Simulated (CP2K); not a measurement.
# SF4 (sulfur tetrafluoride): PBE/DZVP-MOLOPT-SR-GTH (core potential)

Aim: the energy change on altering one bond length of SF4 (sulfur tetrafluoride) at PBE/DZVP-MOLOPT-SR-GTH (core potential), from 2 runs. 

Program for the calculation: CP2K 2026.2.

1 further run of the same task is left out (set aside as unsound or not needed).

**Measured values to compare with.**

From NIST CCCBDB, for the gas: dipole moment 0.63 D.

The runs below are set against these values where they give the same quantity.

## (1) Starting point

SF4: 5 atoms, total charge 0, spin state singlet. SMILES: `FS(F)(F)F`. Geometry: relaxed at PBE0-D4/def2-TZVP.

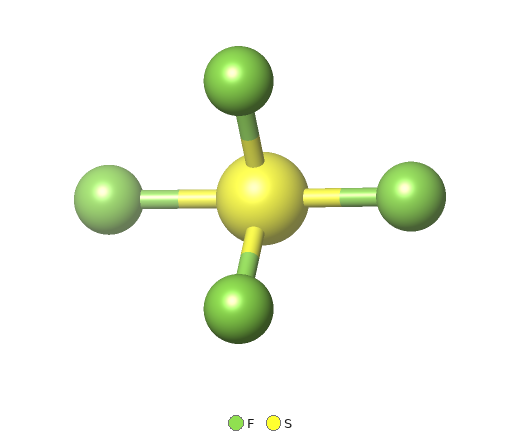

Viewed from a chosen angle; fluorine green, sulfur yellow.

## (2) The energy at PBE/DZVP-MOLOPT-SR-GTH (core potential)

molecule.xyz reads:

```xyz
5

F     -0.561200    -0.228000     1.172800
S      0.064000    -0.357400    -0.243000
F      1.536700    -0.462000     0.491400
F     -1.440100    -0.077300    -0.858200
F      0.400600     1.124600    -0.563100
```

run.inp reads:

```
&GLOBAL
  PROJECT run
  RUN_TYPE ENERGY
  PRINT_LEVEL MEDIUM
&END

&FORCE_EVAL
  METHOD QUICKSTEP
  &DFT
    BASIS_SET_FILE_NAME BASIS_MOLOPT
    POTENTIAL_FILE_NAME GTH_POTENTIALS
    CHARGE 0
    MULTIPLICITY 1
    &QS
      METHOD GPW
      EPS_DEFAULT 1.0E-10
    &END
    &MGRID
      CUTOFF 400
      REL_CUTOFF 50
      NGRIDS 4
    &END
    &POISSON
      PERIODIC NONE
      POISSON_SOLVER MULTIPOLE
    &END
    &SCF
      SCF_GUESS ATOMIC
      EPS_SCF 1.0E-06
      MAX_SCF 50
      &OT ON
        MINIMIZER DIIS
        PRECONDITIONER FULL_ALL
      &END
      &OUTER_SCF
        EPS_SCF 1.0E-06
        MAX_SCF 5
      &END
    &END
    &XC
      &XC_FUNCTIONAL PBE
      &END
    &END
    &PRINT
      &MOMENTS
        PERIODIC F
        REFERENCE COM
        MAX_MOMENT 1
      &END
      &MO_CUBES
        NLUMO 1
        NHOMO -1
        WRITE_CUBE F
      &END
      &HIRSHFELD OFF
      &END
    &END
  &END
  &SUBSYS
    &CELL
      ABC [angstrom] 10 8.6 9
      PERIODIC NONE
    &END
    &TOPOLOGY
      COORD_FILE_NAME molecule.xyz
      COORD_FILE_FORMAT XYZ
      &CENTER_COORDINATES
      &END
    &END
    &KIND F
      BASIS_SET DZVP-MOLOPT-SR-GTH-q7
      POTENTIAL GTH-PBE-q7
    &END
    &KIND S
      BASIS_SET DZVP-MOLOPT-SR-GTH-q6
      POTENTIAL GTH-PBE-q6
    &END
  &END
&END
```

Run with:

```bash
$ OMP_NUM_THREADS=1 cp2k.psmp -i run.inp > run.out 2>&1
```

The program printed:

```text
CP2K| version string:                                       CP2K version 2026.2
 CP2K| Input file name                                                   run.inp

 GLOBAL| Basis set file name                                        BASIS_MOLOPT
 GLOBAL| Potential file name                                      GTH_POTENTIALS
 GLOBAL| Coordinate file name                                       molecule.xyz
 GLOBAL| Method name                                                        CP2K
 GLOBAL| Project name                                                        run
 GLOBAL| Run type                                                         ENERGY
 GLOBAL| FFT library                                                       FFTW3
 GLOBAL| Diagonalization library                                       ScaLAPACK
 GLOBAL| Global print level                                               MEDIUM
 GLOBAL| Total number of message passing processes                             1
 GLOBAL| Number of threads for this process                                    1
 GLOBAL| CPU model name                                                  UNKNOWN

 CELL| Volume [angstrom^3]:                                           774.000000
 CELL| Vector a [angstrom]:      10.000     0.000     0.000   |a| =    10.000000
 CELL| Vector b [angstrom]:       0.000     8.600     0.000   |b| =     8.600000
 CELL| Vector c [angstrom]:       0.000     0.000     9.000   |c| =     9.000000
 CELL| Angle (b,c), alpha [degree]:                                    90.000000
 CELL| Angle (a,c), beta  [degree]:                                    90.000000
 CELL| Angle (a,b), gamma [degree]:                                    90.000000
 CELL| Numerically orthorhombic:                                             YES
 CELL| Periodicity                                                          NONE

 GENERATE|  Preliminary Number of Bonds generated:                             0
 GENERATE|  Achieved consistency in connectivity generation.

 PW_GRID| Information for grid number                                          1
 PW_GRID| Cutoff [a.u.]                                                     31.8
 PW_GRID| spherical cutoff:                                                   NO
 PW_GRID|   Bounds   1              0      49                Points:          50
 PW_GRID|   Bounds   2              0      49                Points:          50
 PW_GRID|   Bounds   3              0      49                Points:          50
 PW_GRID| Volume element (a.u.^3)  0.4179E-01     Volume (a.u.^3)      5223.2110
 PW_GRID| Grid span                                                    HALFSPACE

 DFT| Spin restricted Kohn-Sham (RKS) calculation                            RKS
 DFT| Multiplicity                                                             1
 DFT| Number of spin states                                                    1
 DFT| Charge                                                                   0
 DFT| Self-interaction correction (SIC)                                       NO
 DFT| Cutoffs: density                                              1.000000E-10
 DFT|          gradient                                             1.000000E-10
 DFT|          tau                                                  1.000000E-10
 DFT|          cutoff_smoothing_range                               0.000000E+00
 DFT| XC density smoothing                                                  NONE
 DFT| XC derivatives                                                          PW

 FUNCTIONAL| PBE:

 QS| Method:                                                                 GPW
 QS| Density plane wave grid type                        NON-SPHERICAL FULLSPACE
 QS| Number of grid levels:                                                    4
 QS| Density cutoff [a.u.]:                                                200.0
 QS| Multi grid cutoff [a.u.]: 1) grid level                               200.0
 QS|                           2) grid level                                66.7
 QS|                           3) grid level                                22.2
 QS|                           4) grid level                                 7.4
 QS| Grid level progression factor:                                          3.0
 QS| Relative density cutoff [a.u.]:                                        25.0
 QS| Interaction thresholds: eps_pgf_orb:                                1.0E-05
 QS|                         eps_filter_matrix:                          0.0E+00
 QS|                         eps_core_charge:                            1.0E-12
 QS|                         eps_rho_gspace:                             1.0E-10
 QS|                         eps_rho_rspace:                             1.0E-10
 QS|                         eps_gvg_rspace:                             1.0E-05
 QS|                         eps_ppl:                                    1.0E-02
 QS|                         eps_ppnl:                                   1.0E-07

 ATOMIC KIND INFORMATION

  1. Atomic kind: F                                     Number of atoms:       4

     Orbital Basis Set                                     DZVP-MOLOPT-SR-GTH-q7

       Number of orbital shell sets:                                           1
       Number of orbital shells:                                               5
       Number of primitive Cartesian functions:                                5
[... 124 lines left out ...]
  Decoupling Energy:                                               0.0081589517
[... 3 lines left out ...]
  Decoupling Energy:                                               0.0007805832
[... 3 lines left out ...]
  Decoupling Energy:                                               0.0006774652
[... 3 lines left out ...]
  Decoupling Energy:                                               0.0004685761
[... 3 lines left out ...]
  Decoupling Energy:                                               0.0005072654
[... 3 lines left out ...]
  Decoupling Energy:                                               0.0003063471
[... 3 lines left out ...]
  Decoupling Energy:                                               0.0002247871
[... 3 lines left out ...]
  Decoupling Energy:                                               0.0000314311
[... 3 lines left out ...]
  Decoupling Energy:                                               0.0000348859
[... 3 lines left out ...]
  Decoupling Energy:                                               0.0000617715
[... 3 lines left out ...]
  Decoupling Energy:                                               0.0001126972
[... 3 lines left out ...]
  Decoupling Energy:                                               0.0000506517
[... 3 lines left out ...]
  Decoupling Energy:                                               0.0000578824
[... 3 lines left out ...]
  Decoupling Energy:                                               0.0000483973
[... 3 lines left out ...]
  Decoupling Energy:                                               0.0000370613
[... 3 lines left out ...]
  Decoupling Energy:                                               0.0000415322
[... 3 lines left out ...]
  Decoupling Energy:                                               0.0000318957
[... 3 lines left out ...]
  Decoupling Energy:                                               0.0000283111
[... 3 lines left out ...]
  Decoupling Energy:                                               0.0000258707
[... 3 lines left out ...]
  Decoupling Energy:                                               0.0000223183
[... 3 lines left out ...]
  Decoupling Energy:                                               0.0000207665
[... 3 lines left out ...]
  Decoupling Energy:                                               0.0000210075
[... 3 lines left out ...]
  Decoupling Energy:                                               0.0000194429
[... 3 lines left out ...]
  Decoupling Energy:                                               0.0000182104
[... 3 lines left out ...]
  Decoupling Energy:                                               0.0000176607
[... 13 lines left out ...]
  Core Hamiltonian energy:                                     78.32932367815543
[... 1 line left out ...]
  Exchange-correlation energy:                                -20.99653262013198
[... 3 lines left out ...]
  outer SCF iter =    1 RMS gradient =   0.70E-03 energy =       -107.1401282008
[... 1 line left out ...]
  ----------------------------------- OT ---------------------------------------
  Minimizer      : DIIS                : direct inversion
                                         in the iterative subspace
                                         using   7 DIIS vectors
                                         safer DIIS on
  Preconditioner : FULL_ALL            : diagonalization, state selective
  Precond_solver : DEFAULT
  stepsize       :    0.15000000                  energy_gap     :    0.08000000
  eps_taylor     :   0.10000E-15                  max_taylor     :             4
  ----------------------------------- OT ---------------------------------------

  Step     Update method      Time    Convergence         Total energy    Change
  ------------------------------------------------------------------------------
  Decoupling Energy:                                               0.0000158393
     1 OT DIIS     0.15E+00    1.8     0.00247475      -107.1402699691 -1.42E-04
  Decoupling Energy:                                               0.0000095975
     2 OT DIIS     0.15E+00    0.9     0.00103371      -107.1409477869 -6.78E-04
  Decoupling Energy:                                               0.0000145408
     3 OT DIIS     0.15E+00    0.9     0.00074571      -107.1410495075 -1.02E-04
  Decoupling Energy:                                               0.0000109451
     4 OT DIIS     0.15E+00    0.9     0.00004220      -107.1410756374 -2.61E-05
  Decoupling Energy:                                               0.0000110360
     5 OT DIIS     0.15E+00    0.9     0.00001007      -107.1410757711 -1.34E-07
  Decoupling Energy:                                               0.0000110699
     6 OT DIIS     0.15E+00    0.9     0.00000447      -107.1410757794 -8.33E-09
  Decoupling Energy:                                               0.0000110699
     7 OT DIIS     0.15E+00    0.9     0.00000226      -107.1410757804 -9.44E-10
  Decoupling Energy:                                               0.0000110706
     8 OT DIIS     0.15E+00    0.9     0.00000019      -107.1410757806 -2.61E-10

  *** SCF run converged in     8 steps ***

  Electronic density on regular grids:        -33.9999997662        0.0000002338
  Core density on regular grids:               33.9999999990       -0.0000000010
  Total charge density on r-space grids:        0.0000002328
  Total charge density g-space grids:           0.0000002328

  Overlap energy of the core charge distribution:               0.00000001523895
  Self energy of the core charge distribution:               -281.42928447006949
  Core Hamiltonian energy:                                     78.31988841258959
  Hartree energy:                                             116.96433398124380
  Exchange-correlation energy:                                -20.99601371963749

  Total energy:                                              -107.14107578063467

  outer SCF iter =    2 RMS gradient =   0.19E-06 energy =       -107.1410757806
  outer SCF loop converged in   2 iterations or   58 steps

 !-----------------------------------------------------------------------------!
                     Mulliken Population Analysis

 #  Atom  Element  Kind  Atomic population                           Net charge
       1     F        1          7.148570                             -0.148570
       2     S        2          5.125231                              0.874769
       3     F        1          7.288636                             -0.288636
       4     F        1          7.288826                             -0.288826
       5     F        1          7.148737                             -0.148737
 # Total charge                             34.000000                  0.000000

 !-----------------------------------------------------------------------------!

 ELECTRIC/MAGNETIC MOMENTS
  Reference Point [Bohr]              9.37198142      7.41805401      8.15095294
  Charges
    Electronic=    -34.00000000    Core=    34.00000000    Total=     0.00000000
  Dipoles are based on the traditional operator.
  Dipole moment [Debye]
    X=  0.8381681E-01 Y= -0.4510735E+00 Z= -0.3108237E+00  Total=      0.5541696

  Eigenvalues of the occupied subspace spin            1
 ---------------------------------------------
      -1.25519154     -1.18751307     -1.11835869     -1.10203383
      -0.72829538     -0.57935592     -0.55562345     -0.54015068
      -0.47018142     -0.45869653     -0.43739595     -0.43265937
      -0.38751881     -0.37690331     -0.36341003     -0.35621269
      -0.30095264
 Fermi Energy [eV] :   -8.189338

  Using OT eigensolver for additional unoccupied orbitals spin            1
  Lowest Eigenvalues of the unoccupied subspace spin            1
 -----------------------------------------------------
 OT| Eigensolver reached convergence in 123 iterations
      -0.10876143

 HOMO - LUMO gap [eV] :    5.229789

 ENERGY| Total FORCE_EVAL ( QS ) energy [hartree]           -107.141075780634665

 MEMORY| Estimated peak process memory [MiB]                                 701

 -------------------------------------------------------------------------------
 ----                             MULTIGRID INFO                            ----
 -------------------------------------------------------------------------------
 count for grid        1:           4414          cutoff [a.u.]          200.00
 count for grid        2:           2743          cutoff [a.u.]           66.67
 count for grid        3:           1285          cutoff [a.u.]           22.22
 count for grid        4:            141          cutoff [a.u.]            7.41
 total gridlevel count  :           8583

 -------------------------------------------------------------------------------
 -                                                                             -
 -                                T I M I N G                                  -
 -                                                                             -
 -------------------------------------------------------------------------------
 SUBROUTINE                       CALLS  ASD         SELF TIME        TOTAL TIME
                                MAXIMUM       AVERAGE  MAXIMUM  AVERAGE  MAXIMUM
 CP2K                                 1  1.0    0.051    0.051   52.127   52.127
 qs_energies                          1  2.0    0.000    0.000   51.747   51.747
 scf_env_do_scf                       1  3.0    0.000    0.000   50.983   50.983
 scf_env_do_scf_inner_loop           58  4.0    0.004    0.004   49.388   49.388
 qs_ks_update_qs_env                 60  5.0    0.000    0.000   43.888   43.888
 rebuild_ks_matrix                   58  6.0    0.000    0.000   43.884   43.884
 qs_ks_build_kohn_sham_matrix        58  7.0    0.006    0.006   43.884   43.884
 qs_vxc_create                       58  8.0    0.001    0.001   35.187   35.187
 xc_vxc_pw_create                    58  9.0    0.435    0.435   35.186   35.186
 fft_wrap_pw1pw2                    992 10.3    0.016    0.016   28.597   28.597
 fft_wrap_pw1pw2_200                641 11.8    0.157    0.157   27.827   27.827
 xc_rho_set_and_dset_create          58 10.0    0.283    0.283   22.372   22.372
 fft3d_s                            993 12.3   17.862   17.862   17.875   17.875
 xc_pw_derive                       348 11.0    0.003    0.003   16.762   16.762
 xc_functional_eval                  58 11.0    0.000    0.000   15.090   15.090
 -------------------------------------------------------------------------------

 -------------------------------------------------------------------------------
```

Wall time 53 s (1 thread of Arm Neoverse V1, shared host); peak memory 0.68 GiB.

[end of part 1 of 2]
